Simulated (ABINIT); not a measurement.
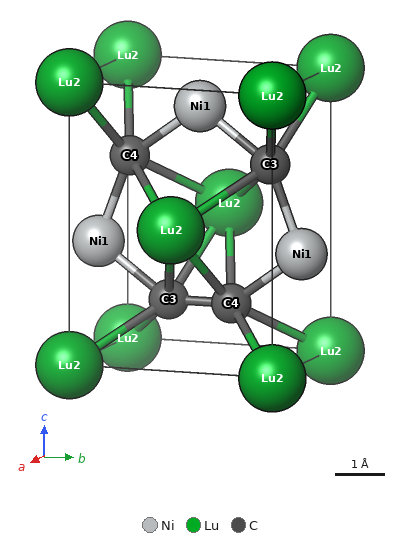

*The structure as given in the input (ball-and-stick view of the cell 2 times as large as that of the calculation, set on its symmetry axes, seen slightly off an axis; atoms are numbered from 1 in the order of the input). An atom can appear more than once, as a periodic image.*

LuNiC₂: hubbard response calculation (part 1 of 4)

LuNiC₂ (Amm2, 4 atoms in the cell), computed with Kohn-Sham DFT of a periodic cell, LDA, DFT+U, JTH PAW LDA v2.0, spin-polarised (ABINIT 10.8.3).

The structure derives from a Materials Project entry.

### Input
```
# Datasets
ndtset 3

# Pseudopotentials
pp_dirpath "./"
pseudos "Ni.LDA_PW-JTH.xml, Lu.LDA_PW-JTH.xml, C.LDA_PW-JTH.xml"

# Structure
acell 3.44770319 3.7026279631 3.7026279631 Angstrom
rprim
     1.0000000000     0.0000000000     0.0000000000
     0.0000000000     0.6018333093     0.7986217301
     0.0000000000    -0.6018333093     0.7986217301
ntypat 3
znucl 28 71 6
natom 4
typat 1 2 3 3
chkprim 0
chksymtnons 0
tolsym 1.0e-6
xred
            1/2   0.3889052300   0.3889052300
            0.0   0.9982328700   0.9982328700
            1/2   0.5447908500   0.8530720600
            1/2   0.8530720600   0.5447908500

# Plane-wave basis
ecut 41.0
pawecutdg 63.0
pawovlp 30

# k points
kptopt 2
ngkpt 4 4 4
nshiftk 1
shiftk 0.0 0.0 0.0

# Exchange and correlation
ixc 7

# Bands and occupations
nband 31
occopt 3
tsmear 0.05 eV

# Spin
nsppol 2
spinat
     0.0000000000     0.0000000000     1.0000000000
     0.0000000000     0.0000000000     0.0000000000
     0.0000000000     0.0000000000     0.0000000000
     0.0000000000     0.0000000000     0.0000000000
nsym 1

# DFT+U
usepawu 1
lpawu 2 -1 -1
upawu 2.0 0.0 0.0 eV
jpawu 0.0 0.0 0.0 eV
dmatpuopt 3

# SCF cycle
nstep 120
tolvrs 1.0e-9

# Output
prteig 0
prtebands 0
prtden 0
prtwf 0

# Linear response
irdwfk 1
macro_uj 4
pawujat 1
pawujv1 -0.1 eV
pawujv2 0.05 eV
pawujv3 0.1 eV
```

### File gs.abi
```
# Pseudopotentials
pp_dirpath "./"
pseudos "Ni.LDA_PW-JTH.xml, Lu.LDA_PW-JTH.xml, C.LDA_PW-JTH.xml"

# Structure
acell 3.44770319 3.7026279631 3.7026279631 Angstrom
rprim
     1.0000000000     0.0000000000     0.0000000000
     0.0000000000     0.6018333093     0.7986217301
     0.0000000000    -0.6018333093     0.7986217301
ntypat 3
znucl 28 71 6
natom 4
typat 1 2 3 3
chkprim 0
chksymtnons 0
tolsym 1.0e-6
xred
            1/2   0.3889052300   0.3889052300
            0.0   0.9982328700   0.9982328700
            1/2   0.5447908500   0.8530720600
            1/2   0.8530720600   0.5447908500

# Plane-wave basis
ecut 41.0
pawecutdg 63.0
pawovlp 30

# k points
kptopt 2
ngkpt 4 4 4
nshiftk 1
shiftk 0.0 0.0 0.0

# Exchange and correlation
ixc 7

# Bands and occupations
nband 31
occopt 3
tsmear 0.05 eV

# Spin
nsppol 2
spinat
     0.0000000000     0.0000000000     1.0000000000
     0.0000000000     0.0000000000     0.0000000000
     0.0000000000     0.0000000000     0.0000000000
     0.0000000000     0.0000000000     0.0000000000
nsym 1

# DFT+U
usepawu 1
lpawu 2 -1 -1
upawu 2.0 0.0 0.0 eV
jpawu 0.0 0.0 0.0 eV
dmatpuopt 3

# SCF cycle
nstep 120
tolvrs 1.0e-9

# Output
prteig 0
prtebands 0
prtden 0
```

Command:
```bash
abinit gs.abi > log 2>&1
ln -s gso_WFK runi_DS1_WFK
ln -s gso_WFK runi_DS2_WFK
ln -s gso_WFK runi_DS3_WFK
abinit run.abi > log 2>&1
lruj runo_DS1_LRUJ.nc runo_DS2_LRUJ.nc runo_DS3_LRUJ.nc > lruj.log 2>&1
```

### Output
```
.Version 10.8.3 of ABINIT
 DATASET    1 : space group P1 (#  1); Bravais aP (primitive triclinic)
================================================================================
 Values of the parameters that define the memory need for DATASET  1.
     intxc =       0    ionmov =       0      iscf =      17    lmnmax =      32
     lnmax =       8     mgfft =      45  mpssoang =       4    mqgrid =    3001
     natom =       4  nloc_mem =       2    nspden =       2   nspinor =       1
    nsppol =       2      nsym =       1    n1xccc =       1    ntypat =       3
    occopt =       3   xclevel =       1
       mpw =        3864          nfft =       81000          nkpt =          36
 PAW method is used; the additional fine FFT grid is defined by:
   mgfftf=        50    nfftf =    120000
================================================================================
================================================================================

 DATASET    2 : space group P1 (#  1); Bravais aP (primitive triclinic)
================================================================================
 Values of the parameters that define the memory need for DATASET  2.
     intxc =       0    ionmov =       0      iscf =      17    lmnmax =      32
     lnmax =       8     mgfft =      45  mpssoang =       4    mqgrid =    3001
     natom =       4  nloc_mem =       2    nspden =       2   nspinor =       1
    nsppol =       2      nsym =       1    n1xccc =       1    ntypat =       3
    occopt =       3   xclevel =       1
       mpw =        3864          nfft =       81000          nkpt =          36
 PAW method is used; the additional fine FFT grid is defined by:
   mgfftf=        50    nfftf =    120000
================================================================================
================================================================================

 DATASET    3 : space group P1 (#  1); Bravais aP (primitive triclinic)
================================================================================
 Values of the parameters that define the memory need for DATASET  3.
     intxc =       0    ionmov =       0      iscf =      17    lmnmax =      32
     lnmax =       8     mgfft =      45  mpssoang =       4    mqgrid =    3001
     natom =       4  nloc_mem =       2    nspden =       2   nspinor =       1
    nsppol =       2      nsym =       1    n1xccc =       1    ntypat =       3
    occopt =       3   xclevel =       1
       mpw =        3864          nfft =       81000          nkpt =          36
 PAW method is used; the additional fine FFT grid is defined by:
   mgfftf=        50    nfftf =    120000
================================================================================
================================================================================

--------------------------------------------------------------------------------
------------- Echo of variables that govern the present computation ------------
--------------------------------------------------------------------------------
 -outvars: echo values of preprocessed input variables --------
            acell      6.5152147925E+00  6.9969527964E+00  6.9969527964E+00 Bohr
              amu      5.86900000E+01  1.74967000E+02  1.20110000E+01
         atvshift1      -0.00367   -0.00367   -0.00367   -0.00367   -0.00367
                         0.00367    0.00367    0.00367    0.00367    0.00367
                         0.00000    0.00000    0.00000    0.00000    0.00000
                         0.00000    0.00000    0.00000    0.00000    0.00000
                         0.00000    0.00000    0.00000    0.00000    0.00000
                         0.00000    0.00000    0.00000    0.00000    0.00000
                         0.00000    0.00000    0.00000    0.00000    0.00000
                         0.00000    0.00000    0.00000    0.00000    0.00000
         atvshift2       0.00184    0.00184    0.00184    0.00184    0.00184
                        -0.00184   -0.00184   -0.00184   -0.00184   -0.00184
                         0.00000    0.00000    0.00000    0.00000    0.00000
                         0.00000    0.00000    0.00000    0.00000    0.00000
                         0.00000    0.00000    0.00000    0.00000    0.00000
                         0.00000    0.00000    0.00000    0.00000    0.00000
                         0.00000    0.00000    0.00000    0.00000    0.00000
                         0.00000    0.00000    0.00000    0.00000    0.00000
         atvshift3       0.00367    0.00367    0.00367    0.00367    0.00367
                        -0.00367   -0.00367   -0.00367   -0.00367   -0.00367
                         0.00000    0.00000    0.00000    0.00000    0.00000
                         0.00000    0.00000    0.00000    0.00000    0.00000
                         0.00000    0.00000    0.00000    0.00000    0.00000
                         0.00000    0.00000    0.00000    0.00000    0.00000
                         0.00000    0.00000    0.00000    0.00000    0.00000
                         0.00000    0.00000    0.00000    0.00000    0.00000
          chkprim           0
      chksymtnons           0
           diemix      4.50000000E-01
        dmatpuopt           3
             ecut      4.10000000E+01 Hartree
           irdwfk           1
              ixc           7
           jdtset        1    2    3
           kptopt           2
         kptrlatt        4    0    0      0    4    0      0    0    4
          kptrlen      2.60608592E+01
            lpawu           2      -1      -1
         macro_uj        4
            natom           4
            nband          31
        natvshift        5
           ndtset           3
            ngfft          40      45      45
          ngfftdg          48      50      50
             nkpt          36
           nspden           2
           nsppol           2
            nstep         120
             nsym           1
           ntypat           3
           occopt           3
        pawecutdg      6.30000000E+01 Hartree
          pawovlp      3.0000000000E+01
           pawujv1    -3.6749322176E-03 Hartree
           pawujv2     1.8374661088E-03 Hartree
           pawujv3     3.6749322176E-03 Hartree
           prtden           0
        prtebands           0
           prteig           0
            prtwf           0
            rprim      1.0000000000E+00  0.0000000000E+00  0.0000000000E+00
                       0.0000000000E+00  6.0183330930E-01  7.9862173010E-01
                       0.0000000000E+00 -6.0183330930E-01  7.9862173010E-01
          spgroup           1
           spinat      0.0000000000E+00  0.0000000000E+00  1.0000000000E+00
                       0.0000000000E+00  0.0000000000E+00  0.0000000000E+00
                       0.0000000000E+00  0.0000000000E+00  0.0000000000E+00
                       0.0000000000E+00  0.0000000000E+00  0.0000000000E+00
           tolsym      1.00000000E-06
           tolvrs      1.00000000E-09
           tsmear      1.83746611E-03 Hartree
            typat      1  2  3  3
            upawu      7.34986444E-02  0.00000000E+00  0.00000000E+00 Hartree
          usepawu           1
           useylm           1
           xangst      1.7238515950E+00 -4.7085062223E-17  2.2999848689E+00
                       0.0000000000E+00 -5.9909439817E-17  5.9035474958E+00
                       1.7238515950E+00 -6.8696300924E-01  4.1334794364E+00
                       1.7238515950E+00  6.8696300924E-01  4.1334794364E+00
            xcart      3.2576073963E+00 -8.8977872223E-17  4.3463414960E+00
                       0.0000000000E+00 -1.1321243361E-16  1.1156087938E+01
                       3.2576073963E+00 -1.2981719461E+00  7.8111440819E+00
                       3.2576073963E+00  1.2981719461E+00  7.8111440819E+00
             xred      5.0000000000E-01  3.8890523000E-01  3.8890523000E-01
                       0.0000000000E+00  9.9823287000E-01  9.9823287000E-01
                       5.0000000000E-01  5.4479085000E-01  8.5307206000E-01
                       5.0000000000E-01  8.5307206000E-01  5.4479085000E-01
            znucl       28.00000   71.00000    6.00000

================================================================================

 chkinp: Checking input parameters for consistency, jdtset=   1.

 chkinp: Checking input parameters for consistency, jdtset=   2.

 chkinp: Checking input parameters for consistency, jdtset=   3.

================================================================================
== DATASET  1 ==================================================================

--- !DatasetInfo
iteration_state: {dtset: 1, }
dimensions: {natom: 4, nkpt: 36, mband: 31, nsppol: 2, nspinor: 1, nspden: 2, mpw: 3864, }
cutoff_energies: {ecut:  41.0, pawecutdg:  63.0, }
electrons: {nelect:   5.10000000E+01, charge:   0.00000000E+00, occopt:   3.00000000E+00, tsmear:   1.83746611E-03, }
meta: {optdriver: 0, ionmov: 0, optcell: 0, iscf: 17, paral_kgb: 0, }
...

 Exchange-correlation functional for the present dataset will be:
  LDA: Perdew-Wang 92 LSD fit to Ceperley-Alder data - ixc=7
  J.P.Perdew and Y.Wang, PRB 45, 13244 (1992)

 Real(R)+Recip(G) space primitive vectors, cartesian coordinates (Bohr,Bohr^-1):
 R(1)=  6.5152148  0.0000000  0.0000000  G(1)=  0.1534869  0.0000000  0.0000000
 R(2)=  0.0000000  4.2109993  5.5879185  G(2)=  0.0000000  0.1187367  0.0894788
 R(3)=  0.0000000 -4.2109993  5.5879185  G(3)=  0.0000000 -0.1187367  0.0894788
 Unit cell volume ucvol=  3.0661540E+02 bohr^3
 Angles (23,13,12)=  7.40026238E+01  9.00000000E+01  9.00000000E+01 degrees

 Coarse grid specifications (used for wave-functions):

 getcut: wavevector=  0.0000  0.0000  0.0000  ngfft=  40  45  45
         ecut(hartree)=     41.000   => boxcut(ratio)=   2.12997

 Fine grid specifications (used for densities):

 getcut: wavevector=  0.0000  0.0000  0.0000  ngfft=  48  50  50
         ecut(hartree)=     63.000   => boxcut(ratio)=   2.00000

--- Pseudopotential description ------------------------------------------------
- pspini: atom type   1  psp file is ./Ni.LDA_PW-JTH.xml
 Pseudopotential format is: paw10
 basis_size (lnmax)=  6 (lmn_size= 18), orbitals=   0   0   1   1   2   2
 Spheres core radius: rc_sph= 1.81432190
 Shapefunction is SIN type: shapef(r)=[sin(pi*r/rshp)/(pi*r/rshp)]**2
 Radius for shape functions =  1.60094920
 Compensation charge density is not taken into account in XC energy/potential

- pspini: atom type   2  psp file is ./Lu.LDA_PW-JTH.xml
 Pseudopotential format is: paw10
 basis_size (lnmax)=  8 (lmn_size= 32), orbitals=   0   0   1   1   2   2   3   3
 Spheres core radius: rc_sph= 2.50723334
 Shapefunction is SIN type: shapef(r)=[sin(pi*r/rshp)/(pi*r/rshp)]**2
 Radius for shape functions =  2.31030136
 Compensation charge density is not taken into account in XC energy/potential

- pspini: atom type   3  psp file is ./C.LDA_PW-JTH.xml
 Pseudopotential format is: paw10
 basis_size (lnmax)=  4 (lmn_size=  8), orbitals=   0   0   1   1
 Spheres core radius: rc_sph= 1.50736703
 Shapefunction is SIN type: shapef(r)=[sin(pi*r/rshp)/(pi*r/rshp)]**2
 Radius for shape functions =  1.30052589
 Compensation charge density is not taken into account in XC energy/potential

   5.33178142E+03                                ecore*ucvol(ha*bohr**3)
--------------------------------------------------------------------------------

-inwffil : will read wavefunctions from disk file runi_DS1_WFK

 ******************************************
 DFT+U Method used: FLL
 ******************************************

================================================================================

--- !BeginCycle
iteration_state: {dtset: 1, }
solver: {iscf: 17, nstep: 120, nline: 4, wfoptalg: 10, }
tolerances: {tolvrs: 1.00E-09, }
...

     iter   Etot(hartree)      deltaE(h)  residm     nres2   difmagsph maxmagsph
 ETOT  1  -460.65055519545    -4.607E+02 5.406E-05 2.230E-02 4.534E-02 4.534E-02
 ETOT  2  -460.65058026848    -2.507E-05 3.432E-05 1.683E-02 7.722E-03 5.307E-02
 ETOT  3  -460.65061885229    -3.858E-05 6.089E-05 4.131E-03 2.139E-02 7.445E-02
 ETOT  4  -460.65063156251    -1.271E-05 8.954E-05 1.894E-02 6.917E-03 8.137E-02
 ETOT  5  -460.65062223642     9.326E-06 3.680E-05 4.046E-04 1.859E-03 8.323E-02
 ETOT  6  -460.65062710793    -4.872E-06 1.981E-05 1.651E-04 2.289E-03 8.094E-02
 ETOT  7  -460.65062803857    -9.306E-07 2.545E-05 6.968E-05 1.217E-03 8.216E-02
 ETOT  8  -460.65062799146     4.711E-08 1.343E-05 8.011E-06 6.425E-04 8.280E-02
 ETOT  9  -460.65062850372    -5.123E-07 1.832E-05 9.716E-06 7.333E-04 8.353E-02
 ETOT 10  -460.65062855004    -4.632E-08 1.123E-05 1.350E-06 6.577E-04 8.419E-02
 ETOT 11  -460.65062856810    -1.805E-08 1.586E-05 6.705E-07 3.159E-04 8.451E-02
 ETOT 12  -460.65062857214    -4.044E-09 8.384E-06 1.507E-07 1.944E-05 8.449E-02
 ETOT 13  -460.65062857417    -2.035E-09 1.327E-05 1.216E-07 5.478E-05 8.443E-02
 ETOT 14  -460.65062857456    -3.847E-10 6.178E-06 4.505E-09 1.348E-05 8.442E-02
 ETOT 15  -460.65062857563    -1.068E-09 9.692E-06 1.297E-08 3.020E-06 8.442E-02
 ETOT 16  -460.65062857566    -3.735E-11 4.517E-06 5.847E-09 4.700E-06 8.442E-02
 ETOT 17  -460.65062857568    -1.501E-11 7.074E-06 1.350E-09 1.579E-06 8.442E-02
 ETOT 18  -460.65062857568     2.785E-12 3.302E-06 1.502E-10 2.999E-06 8.442E-02

 At SCF step   18       nres2   =  1.50E-10 < tolvrs=  1.00E-09 =>converged.

 Cartesian components of stress tensor (hartree/bohr^3)
  sigma(1 1)=  1.80955817E-04  sigma(3 2)= -7.89005967E-12
  sigma(2 2)=  2.42352628E-04  sigma(3 1)= -3.16484688E-12
  sigma(3 3)=  2.11508415E-04  sigma(2 1)=  1.26089269E-10

--- !ResultsGS
iteration_state: {dtset: 1, }
comment   : Summary of ground state results
lattice_vectors:
- [  6.5152148,   0.0000000,   0.0000000, ]
- [  0.0000000,   4.2109993,   5.5879185, ]
- [  0.0000000,  -4.2109993,   5.5879185, ]
lattice_lengths: [   6.51521,    6.99695,    6.99695, ]
lattice_angles: [ 74.003,  90.000,  90.000, ] # degrees, (23, 13, 12)
lattice_volume:   3.0661540E+02
convergence: {deltae:  2.785E-12, res2:  1.502E-10, residm:  3.302E-06, diffor: null, }
etotal    :  -4.60650629E+02
entropy   :   0.00000000E+00
fermie    :   3.47975562E-01
cartesian_stress_tensor: # hartree/bohr^3
- [  1.80955817E-04,   1.26089269E-10,  -3.16484688E-12, ]
- [  1.26089269E-10,   2.42352628E-04,  -7.89005967E-12, ]
- [ -3.16484688E-12,  -7.89005967E-12,   2.11508415E-04, ]
pressure_GPa:  -6.2257E+00
xred      :
- [  5.0000E-01,   3.8891E-01,   3.8891E-01, Ni]
- [  0.0000E+00,   9.9823E-01,   9.9823E-01, Lu]
- [  5.0000E-01,   5.4479E-01,   8.5307E-01,  C]
- [  5.0000E-01,   8.5307E-01,   5.4479E-01,  C]
cartesian_forces: # hartree/bohr
- [  1.72569963E-10,   2.04229897E-09,  -3.20882484E-04, ]
- [  4.77800866E-12,  -1.03884597E-09,   1.48654398E-03, ]
- [ -2.29868816E-10,   1.12857987E-03,  -5.82829938E-04, ]
- [  5.25208445E-11,  -1.12858087E-03,  -5.82831557E-04, ]
force_length_stats: {min:   3.20882484E-04, max:   1.48654398E-03, mean:   1.08695215E-03, }
...

 Integrated electronic and magnetization densities in atomic spheres:
```

The ABINIT run behind this (4 atoms in its input) took 43 min on one thread of Arm Neoverse V1. The host was shared with other jobs, which can slow a run.
